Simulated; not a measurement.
# BeMoC4: from a guess to a relaxed structure, part 3 of 3

Aim: relax a trial structure of BeMoC4 and see where it ends.

DFT PBE, scalar-relativistic, plane waves, PAW.

## Step 6: Relaxation on the finer mesh

The end of the coarse run is made exact in the group found at a tolerance of 0.06 Å and reduced to its primitive cell.

input.yaml

```yaml
crystal:
  lattice:
    - [0.0, 2.9050550665, 2.9050550665]
    - [2.9050550665, 0.0, 2.9050550665]
    - [2.9050550665, 2.9050550665, 0.0]
  atoms:
    - { symbol: Be, position: [0.25, 0.25, 0.25] }
    - { symbol: Mo, position: [0.5, 0.5, 0.5] }
    - { symbol: C, position: [0.90331408, 0.2900577601, 0.90331408] }
    - { symbol: C, position: [0.90331408, 0.90331408, 0.90331408] }
    - { symbol: C, position: [0.2900577601, 0.90331408, 0.90331408] }
    - { symbol: C, position: [0.90331408, 0.90331408, 0.2900577601] }
basis:
  ecutwfc: 420
kpoints:
  mp_grid: { grid: [12, 12, 12] }
hamiltonian:
  xc: pbe
scf:
  occupations: { method: gaussian, width: 0.1 }
output:
  forces: true
  stress: true
  eigenvalues: true
  write_density: true
  write_potential: true
  elf: true
  volumetric_format: npy
relax:
  adjacent_minimum: "off"
  f_tol: 0.01
  max_steps: 80
  cell: { stress_tol: 0.05 }
```

Started as:

```bash
dft run input.yaml --threads 1 --pin off --max-ram 2560MiB --backend cpu --events-out ev --progress --plain --runs-dir out
```

What it wrote:

```text
Warning: RAYON_NUM_THREADS=1 ignored (pool sized by the plan → 1); use --threads N
Engine: dft, x86_64-unknown-linux-gnu
Pseudopotentials: kind: paw
Pseudopotential: Be, paw, valence charge 2, recommended cutoff 420 eV (normal), Be.paw
Pseudopotential: Mo, paw, valence charge 14, recommended cutoff 420 eV (normal), Mo.paw
Pseudopotential: C, paw, valence charge 4, recommended cutoff 420 eV (normal), C.paw
Functional definition: PBE
  parameter kappa = 0.804
  parameter beta = 0.06672455060314922
  exchange = pbe_x(kappa = kappa, mu = beta*pi^2/3)
  correlation = pbe_c(beta = beta)
Crystal: 6 atoms, lattice volume = 49.034 Å³
Basis set: ecut = 420 eV, 941 PW (Γ), exchange–correlation on 60×60×60 points (8 copies of the dense FFT grid, shifted against one another)
Bands: 22, of which v1, the nominal top of the filled ones, is band 16 counted from 1 (15 counted from 0)
Symmetry: 24 space group operations
Space group: F-43m (ITA 216), of the structure as read, at distance tolerance 3.7e-5 Å
k-points: 72 of 1728 (time reversal used)
Non-local potential: Be, projectors of the file, l = 0: 2, l = 1: 2, l = 2: 1
Non-local potential: Mo, projectors of the file, l = 0: 3, l = 1: 2, l = 2: 2, l = 3: 1
Non-local potential: C, projectors of the file, l = 0: 2, l = 1: 2, l = 2: 1
PAW form: soft (Blöchl's): semilocal exchange-correlation on the pseudo side does not see the compensation charge
PAW one-centre angular grid: Be, 110 points (default); XC on 64 Gauss nodes
PAW one-centre angular grid: Mo, 590 points (default); XC on 64 Gauss nodes
PAW one-centre angular grid: C, 110 points (default); XC on 64 Gauss nodes
Initial density: superposition of atomic densities (neutral atoms: chi_scale 0, normalization atom), corrected by the library's trained network
Initial wavefunctions: pseudopotential atomic-orbital guess
Functional: x = pbe(κ = 0.804, μ = 0.2195149727645171), c = pbe(β = 0.06672455060314922)
SCF iter   1: F=—  HF=-6040.605305 eV  |F-HF|=—  |Δ(HF+E_count)|=         —  Δρ=2.16e-2  dr2=1.93e-1  ethr=1.77e-3  ⟨swp⟩=5.4  Hψ=7577  notcnv=0
preconditioner: auto → Kerker (q_TF=auto, 2.541 Å⁻¹)  [metal: Δε(μ)=0.030 eV  Ē_g=9.949 eV  σ=0.100 eV  W_gap=0.17  n_scr=14 (ndim 8)  ℏωp=26.0 eV  f_vac=0.000  D(μ)=2.91/eV (n_scr^D=26)]
SCF iter   2: F=—  HF=-6040.575147 eV  |F-HF|=—  |Δ(HF+E_count)|=   3.02e-2  Δρ=1.07e-2  dr2=4.44e-2  ethr=6.03e-4  ⟨swp⟩=1.0  Hψ=2160  notcnv=0  defer=1
SCF iter   3: F=—  HF=-6040.566554 eV  |F-HF|=—  |Δ(HF+E_count)|=   8.59e-3  Δρ=1.13e-3  dr2=3.73e-4  ethr=1.39e-4  ⟨swp⟩=2.6  Hψ=2314  notcnv=0  defer=1
SCF iter   4: F=—  HF=-6040.566561 eV  |F-HF|=—  |Δ(HF+E_count)|=   6.89e-6  Δρ=1.87e-4  dr2=1.73e-5  ethr=1.17e-6  ⟨swp⟩=2.1  Hψ=2313  notcnv=0  defer=1
SCF iter   5: F=—  HF=-6040.566573 eV  |F-HF|=—  |Δ(HF+E_count)|=   1.25e-5  Δρ=3.00e-5  dr2=3.31e-7  ethr=5.40e-8  ⟨swp⟩=2.5  Hψ=2255  notcnv=0  defer=11
SCF iter   6: F=-6040.566573 eV  HF=-6040.566573 eV  |F-HF|=3.00e-10  |Δ(HF+E_count)|=   1.24e-9  Δρ=6.27e-6  dr2=1.04e-8  ethr=3.13e-10  ⟨swp⟩=13.1  Hψ=10666  notcnv=0
SCF 1 converged in 6 iterations: F = -6040.566573 eV  dr2 = 1.04e-8
relax step   1: F+E_penalty+E_count = -6040.56657332 eV  Δ(F+E_penalty+E_count) = +0.000e0 eV  max|allowed force component| = 6.797e-2 eV/Å  Δτ_max = 0.0000 Å  P = -0.231 GPa  Ω = 49.034 Å³  (6 SCF iters, dr2 threshold 1.00e-7 eV, accepted)
Crystal: 6 atoms, lattice volume = 49.094 Å³
Initial density: handed on by an earlier stage of this run
Initial wavefunctions: those handed on with the density
iter 1 solved again at ethr=2.54e-7 eV; its pass at ethr=3.10e-3 eV (dr2=8.12e-5 eV) is discarded
SCF iter   1: F=—  HF=-6040.566762 eV  |F-HF|=—  |Δ(HF+E_count)|=         —  Δρ=3.50e-4  dr2=9.19e-5  ethr=2.54e-7  ⟨swp⟩=2.4  Hψ=8944  notcnv=0
preconditioner: auto → Kerker (q_TF=auto, 2.540 Å⁻¹)  [metal: Δε(μ)=0.013 eV  Ē_g=9.909 eV  σ=0.100 eV  W_gap=0.07  n_scr=14 (ndim 8)  ℏωp=26.0 eV  f_vac=0.000  D(μ)=2.89/eV (n_scr^D=26)]
SCF iter   2: F=—  HF=-6040.566757 eV  |F-HF|=—  |Δ(HF+E_count)|=   5.47e-6  Δρ=1.88e-4  dr2=2.80e-5  ethr=2.54e-7  ⟨swp⟩=1.0  Hψ=1584  notcnv=0
iter 3 did not close the SCF: its close was put off for the readings that it lacked (scf_convergence_deferred on its scf_iter line)
SCF iter   3: F=-6040.566749 eV  HF=-6040.566749 eV  |F-HF|=4.86e-8  |Δ(HF+E_count)|=   7.86e-6  Δρ=1.42e-5  dr2=1.12e-7  ethr=8.76e-8  ⟨swp⟩=2.2  Hψ=2275  notcnv=0
iter 4 did not close the SCF: its close was put off for the readings that it lacked (scf_convergence_deferred on its scf_iter line)
SCF iter   4: F=-6040.566749 eV  HF=-6040.566749 eV  |F-HF|=2.31e-9  |Δ(HF+E_count)|=   8.13e-9  Δρ=3.59e-6  dr2=5.25e-9  ethr=3.50e-10  ⟨swp⟩=2.0  Hψ=2422  notcnv=0
iter 5 did not close the SCF: its close was put off for the readings that it lacked (scf_convergence_deferred on its scf_iter line)
SCF iter   5: F=-6040.566749 eV  HF=-6040.566749 eV  |F-HF|=4.27e-11  |Δ(HF+E_count)|=  8.23e-10  Δρ=6.24e-7  dr2=1.96e-10  ethr=1.64e-11  ⟨swp⟩=2.4  Hψ=2424  notcnv=0
SCF iter   6: F=-6040.566749 eV  HF=-6040.566749 eV  |F-HF|=2.73e-12  |Δ(HF+E_count)|=  1.82e-12  Δρ=1.39e-7  dr2=1.19e-11  ethr=1.00e-12  ⟨swp⟩=4.3  Hψ=7286  notcnv=0
SCF 2 converged in 6 iterations: F = -6040.566749 eV  dr2 = 1.19e-11
relax step   2: F+E_penalty+E_count = -6040.56674916 eV  Δ(F+E_penalty+E_count) = -1.758e-4 eV  max|allowed force component| = 4.342e-2 eV/Å  Δτ_max = 0.0012 Å  P = -0.342 GPa  Ω = 49.094 Å³  energy of the carried Pulay correction = -1.661e-4 eV  (6 SCF iters, dr2 threshold 2.89e-7 eV, accepted)
Crystal: 6 atoms, lattice volume = 49.069 Å³
iter 1 solved again at ethr=1.37e-6 eV; its pass at ethr=3.10e-3 eV (dr2=4.38e-4 eV) is discarded
SCF iter   1: F=—  HF=-6040.567153 eV  |F-HF|=—  |Δ(HF+E_count)|=         —  Δρ=7.28e-4  dr2=4.62e-4  ethr=1.37e-6  ⟨swp⟩=1.1  Hψ=7803  notcnv=0
preconditioner: auto → Kerker (q_TF=auto, 2.541 Å⁻¹)  [metal: Δε(μ)=0.010 eV  Ē_g=9.922 eV  σ=0.100 eV  W_gap=0.06  n_scr=14 (ndim 8)  ℏωp=26.0 eV  f_vac=0.000  D(μ)=2.89/eV (n_scr^D=26)]
SCF iter   2: F=—  HF=-6040.567088 eV  |F-HF|=—  |Δ(HF+E_count)|=   6.45e-5  Δρ=3.89e-4  dr2=1.39e-4  ethr=1.37e-6  ⟨swp⟩=1.0  Hψ=1584  notcnv=0
SCF iter   3: F=—  HF=-6040.567063 eV  |F-HF|=—  |Δ(HF+E_count)|=   2.53e-5  Δρ=3.34e-5  dr2=7.99e-7  ethr=4.35e-7  ⟨swp⟩=2.5  Hψ=2350  notcnv=0
iter 4 did not close the SCF: its close was put off for the readings that it lacked (scf_convergence_deferred on its scf_iter line)
SCF iter   4: F=-6040.567063 eV  HF=-6040.567063 eV  |F-HF|=1.32e-9  |Δ(HF+E_count)|=   1.40e-7  Δρ=8.83e-6  dr2=1.97e-8  ethr=2.50e-9  ⟨swp⟩=2.0  Hψ=2352  notcnv=0
iter 5 did not close the SCF: its close was put off for the readings that it lacked (scf_convergence_deferred on its scf_iter line)
SCF iter   5: F=-6040.567063 eV  HF=-6040.567063 eV  |F-HF|=6.27e-10  |Δ(HF+E_count)|=  4.03e-10  Δρ=1.71e-6  dr2=1.70e-9  ethr=6.16e-11  ⟨swp⟩=2.4  Hψ=2531  notcnv=0
SCF iter   6: F=-6040.567063 eV  HF=-6040.567063 eV  |F-HF|=2.64e-11  |Δ(HF+E_count)|=  1.65e-10  Δρ=3.20e-7  dr2=6.75e-11  ethr=5.31e-12  ⟨swp⟩=4.8  Hψ=7997  notcnv=0
SCF 3 converged in 6 iterations: F = -6040.567063 eV  dr2 = 6.75e-11
relax step   3: F+E_penalty+E_count = -6040.56706272 eV  Δ(F+E_penalty+E_count) = -3.136e-4 eV  max|allowed force component| = 1.231e-3 eV/Å  Δτ_max = 0.0014 Å  P = -0.034 GPa  Ω = 49.069 Å³  energy of the carried Pulay correction = -9.913e-5 eV  (6 SCF iters, dr2 threshold 2.92e-7 eV, accepted)
Initial wavefunctions: pseudopotential atomic-orbital guess (no wavefunctions were taken with the density)
iter 1 solved again at ethr=8.42e-7 eV; its pass at ethr=3.10e-3 eV (dr2=2.69e-4 eV) is discarded
SCF iter   1: F=—  HF=-6040.567205 eV  |F-HF|=—  |Δ(HF+E_count)|=         —  Δρ=6.33e-6  dr2=4.57e-9  ethr=8.42e-7  ⟨swp⟩=2.9  Hψ=11233  notcnv=0
eigensolver tolerance schedule: the retry pair's looser diagonalisation over-reported the residual by 58890.99 of it (diagonalisation noise at an unbounded share of the residual, at the tolerance the schedule requests for it); recorded, not acted on — ethr = c·dr2/N_el stays at c = 1.0e-1
preconditioner: auto → Kerker (q_TF=auto, 2.541 Å⁻¹)  [metal: Δε(μ)=0.012 eV  Ē_g=9.919 eV  σ=0.100 eV  W_gap=0.07  n_scr=14 (ndim 8)  ℏωp=26.0 eV  f_vac=0.000  D(μ)=2.88/eV (n_scr^D=26)]
SCF iter   2: F=—  HF=-6040.567215 eV  |F-HF|=—  |Δ(HF+E_count)|=   1.00e-5  Δρ=3.22e-6  dr2=9.53e-10  ethr=1.43e-11  ⟨swp⟩=3.7  Hψ=3753  notcnv=0
SCF iter   3: F=—  HF=-6040.567215 eV  |F-HF|=—  |Δ(HF+E_count)|=   1.00e-9  Δρ=1.50e-6  dr2=2.37e-10  ethr=2.98e-12  ⟨swp⟩=1.9  Hψ=2276  notcnv=0
iter 4 did not close the SCF: its close was put off for the readings that it lacked (scf_convergence_deferred on its scf_iter line)
SCF iter   4: F=-6040.567215 eV  HF=-6040.567215 eV  |F-HF|=4.55e-12  |Δ(HF+E_count)|=  2.63e-10  Δρ=1.52e-7  dr2=1.24e-11  ethr=1.00e-12  ⟨swp⟩=2.5  Hψ=2386  notcnv=0
iter 5 did not close the SCF: its close was put off for the readings that it lacked (scf_convergence_deferred on its scf_iter line)
SCF iter   5: F=-6040.567215 eV  HF=-6040.567215 eV  |F-HF|=9.09e-13  |Δ(HF+E_count)|=  1.82e-12  Δρ=7.28e-8  dr2=2.69e-12  ethr=1.00e-12  ⟨swp⟩=1.0  Hψ=1584  notcnv=0
iter 6 did not close the SCF: its close was put off for the readings that it lacked (scf_convergence_deferred on its scf_iter line)
SCF iter   6: F=-6040.567215 eV  HF=-6040.567215 eV  |F-HF|=9.09e-13  |Δ(HF+E_count)|=  9.09e-13  Δρ=2.60e-8  dr2=2.95e-13  ethr=1.00e-12  ⟨swp⟩=1.0  Hψ=1584  notcnv=0
iter 7 did not close the SCF: its close was put off for the readings that it lacked (scf_convergence_deferred on its scf_iter line)
SCF iter   7: F=-6040.567215 eV  HF=-6040.567215 eV  |F-HF|=2.73e-12  |Δ(HF+E_count)|=  1.82e-12  Δρ=6.97e-9  dr2=2.16e-14  ethr=1.00e-12  ⟨swp⟩=1.0  Hψ=1584  notcnv=0
SCF iter   8: F=-6040.567215 eV  HF=-6040.567215 eV  |F-HF|=9.09e-13  |Δ(HF+E_count)|=  1.82e-12  Δρ=2.17e-9  dr2=1.94e-15  ethr=1.00e-12  ⟨swp⟩=2.9  Hψ=4815  notcnv=0
SCF 4 converged in 8 iterations: F = -6040.567215 eV  dr2 = 1.94e-15
relax step   4: F+E_penalty+E_count = -6040.56721474 eV  Δ(F+E_penalty+E_count) = -1.520e-4 eV  max|allowed force component| = 1.197e-3 eV/Å  Δτ_max = 0.0000 Å  P = -0.032 GPa  Ω = 49.069 Å³  stress off target by 3.16e-2 GPa  SCF on the basis re-selected at this cell (its energy is not comparable with the rows above)  (8 SCF iters)
basis re-selected at this cell: Δ(F+E_penalty+E_count) = -1.520e-4 eV, ΔP = +0.002 GPa vs the last step (what re-selecting the basis moved, of the pressure what is left beyond the Pulay correction that the steps carried, after the strain that the cell walked since its last selection, with what the two solves' SCF thresholds leave and, on support functions, any second-order correction that the steps lacked; it is no measure of the basis error at this ecutwfc). This SCF's stress stands 3.16e-2 GPa from its target on what of the cell is left free (relax.cell.stress_tol is 5.00e-2 GPa) and its largest allowed force component is 1.20e-3 eV/Å (relax.f_tol is 1.00e-2 eV/Å): within both
SCF converged after 8 iterations
Free energy (F): -6040.567215 eV
Harris-Foulkes:  -6040.567215 eV  (|F-HF|=9.09e-13)
Internal energy: -6040.552797 eV  (E = F + TS)
E sigma→0 (E₀):  -6040.560006 eV
Entropy (-TS):   -0.014418 eV (-2.403 meV/atom)
Fermi energy:    14.676759 eV
--- Per-component energies (eV) ---
  E_band       = -40.355750
  E_kinetic    = 811.513224
  E_local      = -1297.579006  (includes V_loc(G=0)·N_el)
  E_nonlocal   = 256.723698
  E_hartree    = 421.656790
  E_xc         = -394.297247
  E_vxc        = -486.668410  (∫ρ·V_xc dr)
  E_paw        = -3654.359546  (= ΣΔE_a)
  E_vpaw       = -167.658898  (= ΣTr[D̂ρ^β])
  E_aug_tail   = 0.000061  (compensation charges beyond the density's cutoff)
  E_ewald      = -2184.210771
  E_smearing   = -0.014418  (= −TS)
  E_closure    = 0.000000  (closes the sum)
  Σ components = -6040.567215   (vs F -6040.567215, Δ=0.00e0)
--- Forces (eV/Å), atoms counted from 1 ---
  atom   1  Be     0.00000000    -0.00000000    -0.00000000
  atom   2  Mo    -0.00000000     0.00000000     0.00000000
  atom   3  C     -0.00119709     0.00119709    -0.00119709
  atom   4  C      0.00119709     0.00119709     0.00119709
  atom   5  C      0.00119709    -0.00119709    -0.00119709
  atom   6  C     -0.00119709    -0.00119709     0.00119709
  max |Σ_I F_I| component: 3.71e-16 eV/Å
--- Stress (GPa, compression-positive) ---
       -0.031639      -0.000000       0.000000
       -0.000000      -0.031639      -0.000000
        0.000000      -0.000000      -0.031639
  P = ⅓ Tr σ = -0.0316 GPa (-0.316 kbar)
--- Band table (eV; the first three rows and the last of 72) ---
  k-point 0: bands = ["-46.9610", "-21.0565", "-21.0565", "-21.0565", "-6.8703", "4.7078", "4.8454", "4.8454", "4.8454", "8.4516", "8.4516", "8.4516", "8.7995", "8.7995", "15.3347", "16.3965", "16.3965", "16.3965", "18.3470", "18.3470", "19.8178", "19.8178"]
  k-point 1: bands = ["-46.9609", "-21.0594", "-21.0569", "-21.0569", "-6.8455", "4.0216", "4.7489", "4.7489", "5.4441", "8.5335", "8.5335", "8.6220", "8.9738", "8.9738", "15.5133", "16.0871", "16.2510", "16.2510", "18.0882", "18.0882", "19.9769", "20.0191"]
  k-point 2: bands = ["-46.9606", "-21.0675", "-21.0579", "-21.0579", "-6.7765", "3.2793", "4.5161", "4.5161", "5.9414", "8.7479", "8.7479", "9.1148", "9.4591", "9.4591", "15.3883", "15.8075", "15.8075", "16.0250", "17.5867", "17.5867", "20.1591", "20.3790"]
  k-point 71: bands = ["-46.9589", "-21.0842", "-21.0829", "-21.0738", "-6.4662", "2.6961", "3.0525", "3.1432", "8.2354", "8.8777", "9.1843", "10.5245", "10.8316", "13.5319", "13.7125", "14.4448", "14.6546", "16.0562", "16.6846", "17.7706", "18.2300", "18.7052"]
--- Relaxed structure (3 steps of the walk, 3 accepted, 1 SCFs on fresh bases) ---
  F+E_penalty+E_count = -6040.56721474 eV   max|allowed force component| = 1.197e-3 eV/Å   (the final SCF, on the basis selected at the relaxed cell)
  cell:  # Å, volume = 49.0694 Å³
    - [4.967987732073199e-34, 2.9057637128491516, 2.9057637128491516]
    - [2.9057637128491516, 2.8151930481748136e-33, 2.9057637128491516]
    - [2.9057637128491516, 2.9057637128491516, -2.547686016447779e-35]
  atoms:
    - { symbol: Be, position: [0.24999999999999997, 0.24999999999999997, 0.24999999999999997] }
    - { symbol: Mo, position: [0.49999999999999994, 0.49999999999999994, 0.49999999999999994] }
    - { symbol: C, position: [0.9035695125525973, 0.2892914623422076, 0.9035695125525973] }
    - { symbol: C, position: [0.9035695125525973, 0.9035695125525973, 0.9035695125525973] }
    - { symbol: C, position: [0.2892914623422076, 0.9035695125525973, 0.9035695125525973] }
    - { symbol: C, position: [0.9035695125525973, 0.9035695125525973, 0.2892914623422076] }
```

Wall time 16 s (1 thread of Intel Xeon 6975P-C (Granite Rapids), shared host); peak memory 0.46 GiB.

Step by step:

| step | energy from step 1 (eV/cell) | largest force component (eV/Å) | pressure (GPa) | volume (Å³) |
| --- | --- | --- | --- | --- |
| 1 | 0.0000 | 0.0680 | -0.23 | 49.03 |
| 2 | -0.0002 | 0.0434 | -0.34 | 49.09 |
| 3 | -0.0005 | 0.0012 | -0.03 | 49.07 |
| 4 | -0.0006 | 0.0012 | -0.03 | 49.07 |

Step 1 is the start. Step 4 repeats the geometry before it on a plane-wave basis chosen anew for that cell, so its energy need not be comparable with the rows above.

Lengths and angles in the start's conventional setting:

|  | before | after | change |
| --- | --- | --- | --- |
| a (Å) | 5.810 | 5.812 | 0.0 % |
| b (Å) | 5.810 | 5.812 | 0.0 % |
| c (Å) | 5.810 | 5.812 | 0.0 % |
| volume (Å³/atom) | 8.17 | 8.18 | +0.1 % |
| shortest distance (Å) | 1.589 | 1.585 | -0.2 % |
| space group (0.01 Å) | F-43m | F-43m | same |

The run keeps the 24 symmetry operations of the start, so it could not have lowered the symmetry.

Axes a, b and c in the maps are those of this run's conventional cell (a, b, c = 5.812, 5.812, 5.812 Å).

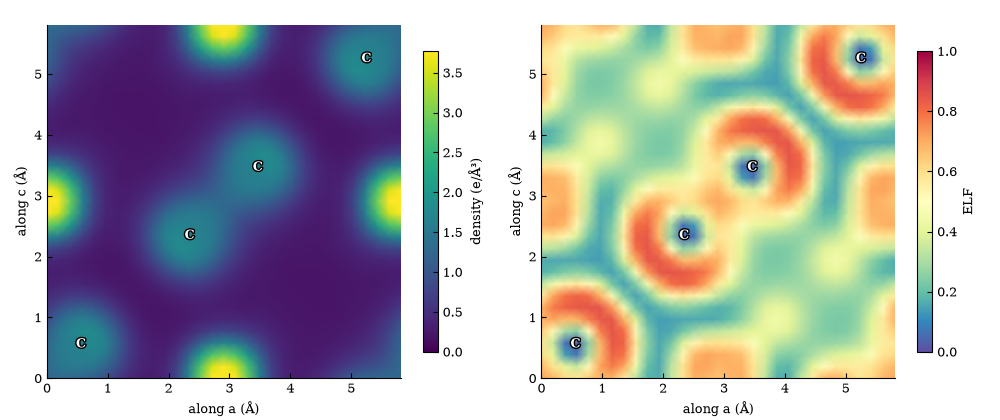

Density (left) and ELF (right) in a lattice plane of the grid's cell (edges 5.81 and 5.81 Å, at 0.096 of the third edge), which holds C. Only atoms in the plane are labelled. Both are smooth fields of the valence electrons: close to the nuclei they are not physical.

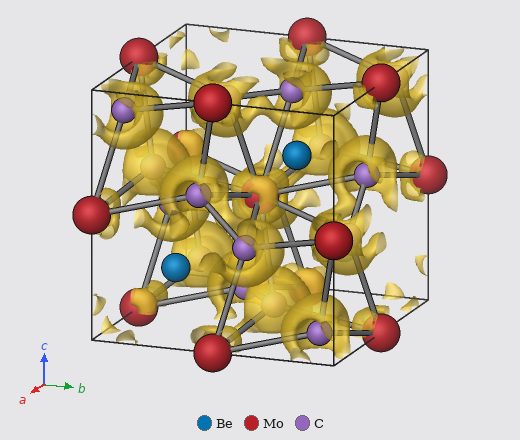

Surface of ELF = 0.72, drawn in one cell.

The highest ELF values outside the cores: 0.87 beside C, off the lines to its neighbours, 0.7 Å from C; 0.78 on the C–C line, 0.8 Å from C; 0.61 on the Be–Mo line, 0.8 Å from Be.

## Step 7: Summary of results

This closing draws on all 3 parts. Changes of volume or cell count from the first structure of part 1.

| quantity | value |
| --- | --- |
| symmetry at the end (tolerance 0.05 Å) | space group F-43m (No. 216) |
| conventional cell | a = 5.812 Å, b = 5.812 Å, c = 5.812 Å, α = 90.00°, β = 90.00°, γ = 90.00° |
| volume | 8.18 Å³/atom |
| energy over the elements | +2.00 eV/atom |
| gap on the mesh | none (metal) |

**Reading.** The space group F-43m (No. 216) is kept, and the volume per atom shrinks by 31.1 % from the first guess. With a positive formation energy it can't be a ground state. No finished test with a distortion of lower symmetry is shown, so the end may be a saddle point. Other magnetic orders were not searched.
